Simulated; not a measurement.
# A sum rule for SrCl₂

SrCl₂ in the cubic space group Fm3̄m, a = 6.977 Å. The response was computed with r²SCAN, from independent transitions between the bands, on a mesh of 6 × 6 × 6 k-points, with Gaussian lines of 0.17 eV full width.

All transitions between bands add to the electrons' share of the dielectric constant, ε∞, each weighted by the inverse of its energy.

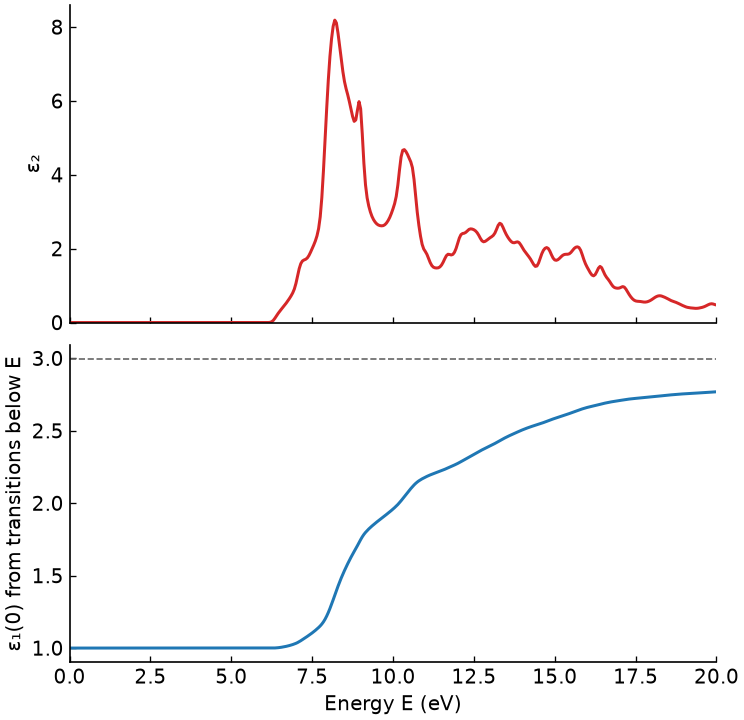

The lower curve adds up the transitions by ε₁(0) = 1 + (2/π) ∫ ε₂(E)/E dE, from zero to the energy on the axis. The dashed line marks where the run's own curve of ε₁ starts, 2.99. Half of what exceeds 1 is reached at 10.2 eV; transitions above 12 eV add 0.72. The integral ends at 2.77; the missing 0.22 belongs to transitions beyond the plot. Weighted with E instead of 1/E, the same integral counts electrons: up to 20 eV it comes to 13.1 electrons for each SrCl₂.

Local fields, left out here, as a rule lower ε∞. No excitons are included, and in a crystal with so wide a gap they dominate the measured onset. r²SCAN as a rule gives too small a gap, and with it too large a dielectric constant.

Measured cost: 5.7 s on 4 threads of Intel Xeon Platinum 8559C (Emerald Rapids), shared host (SCF and optical response, r2SCAN, SrCl2, 3 atoms, k-mesh 6×6×6, cutoff 500 eV, dense mesh 6×6×6).
